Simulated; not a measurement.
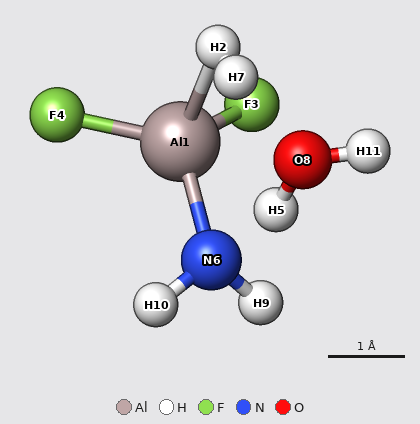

*The starting structure (ball-and-stick view, seen at a tilt; atoms are numbered from 1 in the order of the input). Sticks mark near contacts.*

Bond lengths as drawn: Al–F 1.61 to 1.67 Å, Al–H 1.87 Å, Al–N 1.79 Å, H–H 0.63 Å, H–N 1.00 to 1.03 Å and H–O 0.87 to 1.00 Å.

## AlNH6OF2: geometry relaxation (part 1 of 2)

System: AlNH6OF2.
Method: RKS PBE0-D4/def2-TZVP.

The geometry is a transition state displaced along its imaginary mode. The reaction was set up to form Al1–N6, H5–O8 and H2–H7 and to break Al1–H2, H5–N6 and H7–O8 (atoms counted from 1 in the order of the input); sticks are drawn by distance alone. Figures and captions count atoms from 1; the log counts them from 0 in places.

## The input
```yaml
crystal:
  periodic: [false, false, false]
  atoms:
    - {symbol: Al, position_ang: [-0.882723, 0.432864, -0.814982]}
    - {symbol: H, position_ang: [0.938173, 0.679003, -1.184523]}
    - {symbol: F, position_ang: [-1.248563, -0.613546, -1.988701]}
    - {symbol: F, position_ang: [-1.349663, 2.026009, -0.948199]}
    - {symbol: H, position_ang: [0.816662, -0.452037, 0.939908]}
    - {symbol: N, position_ang: [-0.879340, -0.207401, 0.852614]}
    - {symbol: H, position_ang: [1.184751, 0.461907, -0.641463]}
    - {symbol: O, position_ang: [1.789570, -0.413355, 0.718084]}
    - {symbol: H, position_ang: [-1.346221, -1.120062, 0.943308]}
    - {symbol: H, position_ang: [-1.169026, 0.385847, 1.609262]}
    - {symbol: H, position_ang: [2.146480, -1.179228, 0.514693]}
basis:
  gaussian: {orbitals: def2-TZVP}
hamiltonian: {xc: pbe0, dispersion: d4}
relax: {f_tol: 0.005, max_steps: 200}
```

Run as:
```bash
dft run in.yaml --threads 8 --pin off --events-out ev --progress --plain --max-ram 19148MiB
```

## What the program printed
```
Functional definition: PBE0
  name "PBE0"
  cite "Adamo & Barone, J. Chem. Phys. 110, 6158 (1999) doi:10.1063/1.478522"
  cite "Perdew, Burke & Ernzerhof, Phys. Rev. Lett. 77, 3865 (1996) doi:10.1103/PhysRevLett.77.3865"
  parent pbe
  parameter a = 0.25
  parameter kappa = 0.804
  parameter beta = 0.06672455060314922
  exchange = (1 - a)*pbe_x(kappa = kappa, mu = beta*pi^2/3) + a*exact_x
  correlation = pbe_c(beta = beta)
1161 factors; their error is unknown
mean field evaluation 1: about -15649.1829 eV, gradient 8.9e1 eV
mean field evaluation 2: about -15635.2396 eV, gradient 1.3e2 eV
mean field evaluation 4: about -15661.3735 eV, gradient 4.5e0 eV
mean field evaluation 8: about -15661.4454 eV, gradient 3.6e-2 eV
mean field evaluation 16: about -15661.4454 eV, gradient 5.5e-5 eV
mean field -15661.44537255 eV, -575.5475017324 hartree, gradient 5.5e-5 eV, S^2 0.000000; 0 other end points of the search recorded, 0 dependent functions left out
the calculation of the forces begins
reference -15661.44540506 eV, -575.5475029271 hartree; 26, 26 occupied and 171, 171 virtual orbitals, 1161 factors
relax step   1: F+E_penalty+E_count = -15661.59064602 eV  Δ(F+E_penalty+E_count) = +0.000e0 eV  max|allowed force component| = 6.466e0 eV/Å  Δτ_max = 0.0000 Å  (27 SCF iters, accepted)
these checks for a lower state are left out or cut short: starts, cluster_reference, orbital_swaps, neighbouring_geometries, increment
1161 factors; their error is unknown
mean field -15662.32323179 eV, -575.5797624643 hartree, gradient 1.1e-5 eV, S^2 0.000000; 0 other end points of the search recorded, 0 dependent functions left out
[... from here on the field's lines of each further geometry are left out, up to the last ...]
relax step   2: F+E_penalty+E_count = -15662.46602232 eV  Δ(F+E_penalty+E_count) = -8.754e-1 eV  max|allowed force component| = 9.596e-1 eV/Å  Δτ_max = 0.1978 Å  (30 SCF iters, accepted)
relax step   3: F+E_penalty+E_count = -15662.51009819 eV  Δ(F+E_penalty+E_count) = -4.408e-2 eV  max|allowed force component| = 1.278e0 eV/Å  Δτ_max = 0.1988 Å  (29 SCF iters, accepted)
relax step   4: F+E_penalty+E_count = -15662.54911810 eV  Δ(F+E_penalty+E_count) = -3.902e-2 eV  max|allowed force component| = 3.727e-1 eV/Å  Δτ_max = 0.0642 Å  (31 SCF iters, accepted)
relax step   5: F+E_penalty+E_count = -15662.55947864 eV  Δ(F+E_penalty+E_count) = -1.036e-2 eV  max|allowed force component| = 1.923e-1 eV/Å  Δτ_max = 0.1302 Å  (29 SCF iters, accepted)
relax step   6: F+E_penalty+E_count = -15662.55883113 eV  Δ(F+E_penalty+E_count) = +6.475e-4 eV  max|allowed force component| = 1.657e-1 eV/Å  Δτ_max = 0.0817 Å  (29 SCF iters, rejected (line search))
relax step   7: F+E_penalty+E_count = -15662.56499530 eV  Δ(F+E_penalty+E_count) = -5.517e-3 eV  max|allowed force component| = 7.371e-2 eV/Å  Δτ_max = 0.0409 Å  (29 SCF iters, accepted)
relax step   8: F+E_penalty+E_count = -15662.56731907 eV  Δ(F+E_penalty+E_count) = -2.324e-3 eV  max|allowed force component| = 1.297e-1 eV/Å  Δτ_max = 0.0522 Å  (30 SCF iters, accepted)
relax step   9: F+E_penalty+E_count = -15662.56801118 eV  Δ(F+E_penalty+E_count) = -6.921e-4 eV  max|allowed force component| = 3.776e-2 eV/Å  Δτ_max = 0.0178 Å  (31 SCF iters, accepted)
relax step  10: F+E_penalty+E_count = -15662.56831355 eV  Δ(F+E_penalty+E_count) = -3.024e-4 eV  max|allowed force component| = 2.296e-2 eV/Å  Δτ_max = 0.0334 Å  (30 SCF iters, accepted)
relax step  11: F+E_penalty+E_count = -15662.56846995 eV  Δ(F+E_penalty+E_count) = -1.564e-4 eV  max|allowed force component| = 2.465e-2 eV/Å  Δτ_max = 0.0273 Å  (31 SCF iters, accepted)
relax step  12: F+E_penalty+E_count = -15662.56861035 eV  Δ(F+E_penalty+E_count) = -1.404e-4 eV  max|allowed force component| = 2.746e-2 eV/Å  Δτ_max = 0.0302 Å  (31 SCF iters, accepted)
relax step  13: F+E_penalty+E_count = -15662.56875317 eV  Δ(F+E_penalty+E_count) = -1.428e-4 eV  max|allowed force component| = 3.360e-2 eV/Å  Δτ_max = 0.0277 Å  (31 SCF iters, accepted)
relax step  14: F+E_penalty+E_count = -15662.56893516 eV  Δ(F+E_penalty+E_count) = -1.820e-4 eV  max|allowed force component| = 4.439e-2 eV/Å  Δτ_max = 0.0346 Å  (31 SCF iters, accepted)
relax step  15: F+E_penalty+E_count = -15662.56902347 eV  Δ(F+E_penalty+E_count) = -8.831e-5 eV  max|allowed force component| = 4.746e-2 eV/Å  Δτ_max = 0.0310 Å  (31 SCF iters, accepted)
relax step  16: F+E_penalty+E_count = -15662.56909800 eV  Δ(F+E_penalty+E_count) = -7.453e-5 eV  max|allowed force component| = 3.984e-2 eV/Å  Δτ_max = 0.0125 Å  (32 SCF iters, accepted)
relax step  17: F+E_penalty+E_count = -15662.56915441 eV  Δ(F+E_penalty+E_count) = -5.642e-5 eV  max|allowed force component| = 2.805e-2 eV/Å  Δτ_max = 0.0058 Å  (32 SCF iters, accepted)
relax step  18: F+E_penalty+E_count = -15662.56919138 eV  Δ(F+E_penalty+E_count) = -3.697e-5 eV  max|allowed force component| = 1.047e-2 eV/Å  Δτ_max = 0.0065 Å  (32 SCF iters, accepted)
relax step  19: F+E_penalty+E_count = -15662.56920200 eV  Δ(F+E_penalty+E_count) = -1.062e-5 eV  max|allowed force component| = 5.543e-3 eV/Å  Δτ_max = 0.0077 Å  (32 SCF iters, accepted)
the calculation of the forces begins
reference -15662.42834876 eV, -575.5836254417 hartree; 26, 26 occupied and 171, 171 virtual orbitals, 1161 factors
relax step  20: F+E_penalty+E_count = -15662.56920478 eV  Δ(F+E_penalty+E_count) = -2.784e-6 eV  max|allowed force component| = 3.466e-3 eV/Å  Δτ_max = 0.0047 Å  (32 SCF iters, accepted)
1161 factors; their error is unknown
mean field evaluation 160: about -15662.4283 eV, gradient 8.6e-3 eV
```

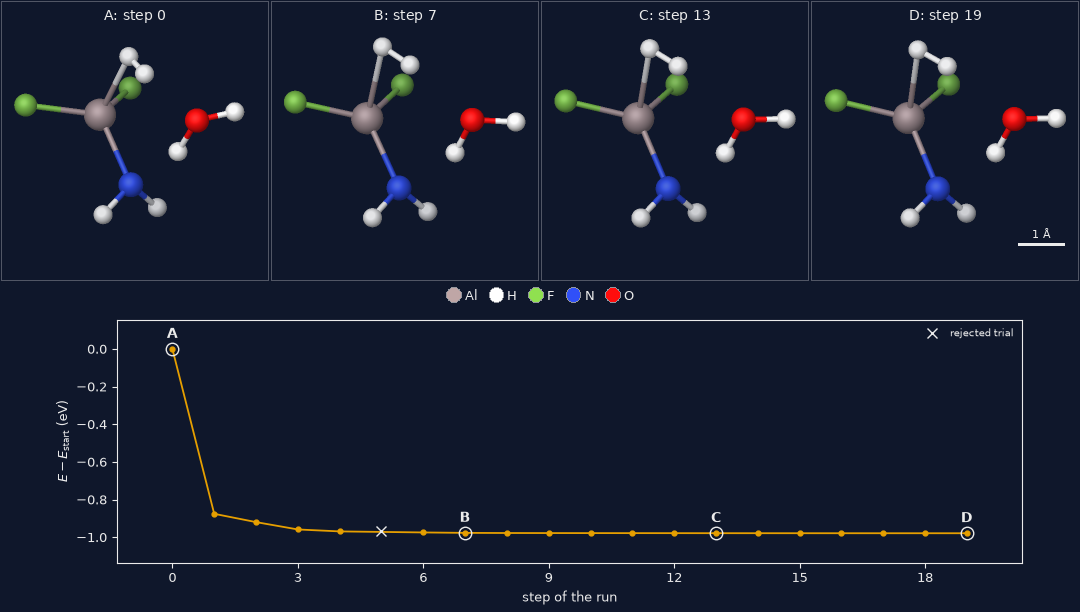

*Frames of the relaxation (ball-and-stick view, seen at a tilt) above the curves, on which the letters mark them (the first geometry is step 0 here and step 1 in the log).*

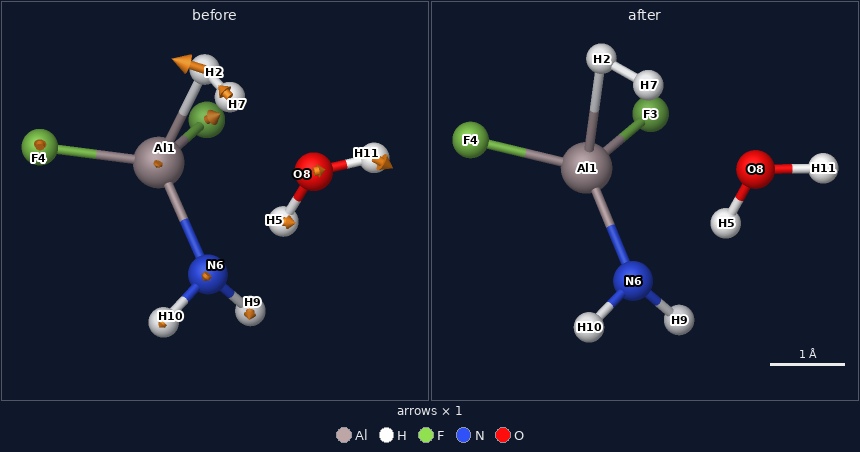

*Before (left) and after (right) the relaxation, at one scale (ball-and-stick view, seen at a tilt). The orange arrows give the displacements, at true length.*

The energy falls by 0.979 eV in 19 geometry steps. The largest force component goes from 6.5 to 0.0035 eV/Å. The line search rejected the trial step at point 5 (counted from 0) and went back. H2 moves most after the best rigid fit: 0.49 Å. Largest moves by element: H 0.49 Å, F 0.25 Å, O 0.17 Å, N 0.12 Å, Al 0.09 Å. Among the contacts that change: Al1–H2 1.874 → 2.023 Å, H2–H7 0.635 → 0.770 Å, O8–H11 0.869 → 0.959 Å, Al1–F3 1.614 → 1.645 Å. Among the angles that change: H2–Al1–F4 97.5° → 80.9°, Al1–H2–H7 99.4° → 85.8°, H2–Al1–N6 103.3° → 111.9°. (Atoms are counted from 1 in the order of the input.)

```
mean field -15662.42831532 eV, -575.5836242127 hartree, gradient 7.8e-5 eV, S^2 0.000000; 1 other end points of the search recorded, 0 dependent functions left out
the calculation of the forces begins
reference -15662.42834876 eV, -575.5836254417 hartree; 26, 26 occupied and 171, 171 virtual orbitals, 1161 factors
Total energy: -15662.56923823 eV, -575.5888030341 hartree
Atom 0 at    -0.960314     0.417907    -0.776678 Å, force     0.000248     0.000953     0.003466 eV/Å
Atom 1 at     0.854825     1.139854    -1.302012 Å, force     0.000587    -0.000586     0.000071 eV/Å
Atom 2 at    -1.015220    -0.720447    -1.962756 Å, force     0.000010    -0.001459    -0.001849 eV/Å
Atom 3 at    -1.383837     1.974544    -1.106033 Å, force    -0.000012     0.000836    -0.000957 eV/Å
Atom 4 at     0.938426    -0.564162     1.014300 Å, force     0.000095    -0.002059     0.000382 eV/Å
Atom 5 at    -0.979156    -0.177577     0.907413 Å, force    -0.000676     0.000147    -0.002176 eV/Å
Atom 6 at     1.141585     0.603422    -0.830652 Å, force    -0.000487     0.000916    -0.000205 eV/Å
Atom 7 at     1.859594    -0.552917     0.687037 Å, force     0.001521     0.002508    -0.000892 eV/Å
Atom 8 at    -1.361197    -1.093526     1.095404 Å, force     0.000389     0.000070     0.001263 eV/Å
Atom 9 at    -1.226728     0.442453     1.664743 Å, force     0.000209    -0.000741     0.000336 eV/Å
Atom 10 at     2.132122    -1.469549     0.609234 Å, force    -0.001883    -0.000585     0.000561 eV/Å
Dipole moment:    -0.001956    -0.360209     0.468833 e Å
```

## Trajectory as extended XYZ (Å, eV, eV/Å), 20 frames, from step=1 to step=20
```
11
Properties=species:S:1:pos:R:3:forces:R:3 step=1 energy=-15661.59065
Al   -0.8827    0.4329   -0.8150   -0.5825   1.4061   0.6843
H     0.9382    0.6790   -1.1845   -2.7582   2.7718  -6.4658
F    -1.2486   -0.6135   -1.9887    0.0595  -0.6213  -0.7703
F    -1.3497    2.0260   -0.9482    0.3924  -0.4391  -0.1312
H     0.8167   -0.4520    0.9399    0.3316  -0.5162   0.1192
N    -0.8793   -0.2074    0.8526   -0.3227  -1.0732  -0.0050
H     1.1848    0.4619   -0.6415    2.5473  -2.4083   5.7360
O     1.7896   -0.4134    0.7181   -2.2788   5.9649   1.8279
H    -1.3462   -1.1201    0.9433    0.3530   0.6450   0.1175
H    -1.1690    0.3858    1.6093   -0.1083   0.1397   0.2100
H     2.1465   -1.1792    0.5147    2.3667  -5.8694  -1.3228
11
Properties=species:S:1:pos:R:3:forces:R:3 step=2 energy=-15662.46602
Al   -0.9494    0.4475   -0.7960   -0.0268   0.8501   0.2799
H     0.8479    0.7819   -1.3273   -0.2488   0.5705  -0.9546
F    -1.1831   -0.5982   -2.0273   -0.0685  -0.2756  -0.2754
F    -1.2990    2.0620   -0.9863    0.0913  -0.4609   0.0195
H     0.8379   -0.5108    1.0132    0.5040  -0.2859  -0.1416
N    -0.8951   -0.2184    0.8711   -0.3315  -0.3771  -0.0813
H     1.1429    0.4696   -0.7129    0.2954  -0.4491   0.7229
O     1.7984   -0.4201    0.7554   -0.2974   0.9596   0.2324
H    -1.3338   -1.1290    0.9794    0.0845   0.1763   0.1012
H    -1.1792    0.3692    1.6400   -0.0402   0.0493   0.0818
H     2.2127   -1.2537    0.5908    0.0379  -0.7570   0.0152
11
Properties=species:S:1:pos:R:3:forces:R:3 step=3 energy=-15662.51010
Al   -0.9401    0.4618   -0.7732   -0.1830   0.2938   0.1388
H     0.8634    0.8735   -1.4349    0.1974  -0.2566   0.3858
F    -1.2046   -0.5769   -2.0184    0.0083  -0.0729  -0.0652
F    -1.3013    2.0677   -0.9474    0.1242  -0.2420   0.0070
H     0.8698   -0.5166    0.9776    0.4047  -0.2003   0.0629
N    -0.9401   -0.2407    0.8857   -0.0633   0.0235  -0.1628
H     1.1545    0.4385   -0.8344   -0.1980   0.3071  -0.4050
O     1.8244   -0.4164    0.7208    0.5156  -1.1168   0.0582
H    -1.3879   -1.1418    0.9890    0.0393  -0.0102   0.0347
H    -1.2181    0.3449    1.6618    0.0408  -0.0040  -0.0215
H     2.2802   -1.2939    0.7735   -0.8859   1.2785  -0.0327
11
Properties=species:S:1:pos:R:3:forces:R:3 step=4 energy=-15662.54912
Al   -0.9609    0.4542   -0.7829    0.0066   0.1732   0.1459
H     0.8534    0.8840   -1.4288    0.0992  -0.0978   0.1583
F    -1.2177   -0.5841   -2.0314   -0.0109  -0.0366  -0.0242
F    -1.2641    2.0668   -0.9674    0.0086  -0.1439   0.0067
H     0.8875   -0.5366    1.0360    0.3680  -0.0617  -0.1516
N    -0.9393   -0.2445    0.8758   -0.1384   0.0120  -0.1072
H     1.1332    0.4653   -0.8292   -0.0877   0.1131  -0.2017
O     1.8225   -0.4218    0.7288    0.0465  -0.3336   0.1191
H    -1.3822   -1.1462    0.9937    0.0219   0.0039   0.0335
H    -1.1981    0.3446    1.6556    0.0021  -0.0013  -0.0144
H     2.2658   -1.2818    0.7496   -0.3158   0.3727   0.0355
11
Properties=species:S:1:pos:R:3:forces:R:3 step=5 energy=-15662.55948
Al   -0.9609    0.4510   -0.7692   -0.0600  -0.0310  -0.1013
H     0.8505    1.0141   -1.4325    0.0323  -0.1096   0.1239
F    -1.1699   -0.6163   -2.0045    0.0052   0.0168  -0.0195
F    -1.2823    2.0510   -0.9881   -0.0154   0.0058   0.0014
H     0.9148   -0.5874    1.0133   -0.0162   0.0852  -0.0248
N    -0.9695   -0.2271    0.8819   -0.0753  -0.0252   0.1211
H     1.1128    0.5134   -0.9036    0.0175   0.0926  -0.1132
O     1.8286   -0.4946    0.6765    0.1094  -0.1923   0.0915
H    -1.3660   -1.1448    1.0363    0.0103   0.0664  -0.0350
H    -1.2277    0.3746    1.6515    0.0250  -0.0326   0.0195
H     2.2697   -1.3337    0.8384   -0.0328   0.1239  -0.0636
```

Run time: the PBE0-D4/def2-TZVP run behind this (11 atoms in its input) took 21 s of wall time on 8 threads of Intel Xeon 6975P-C. The host was shared, so the time is rough. The program was a development build.
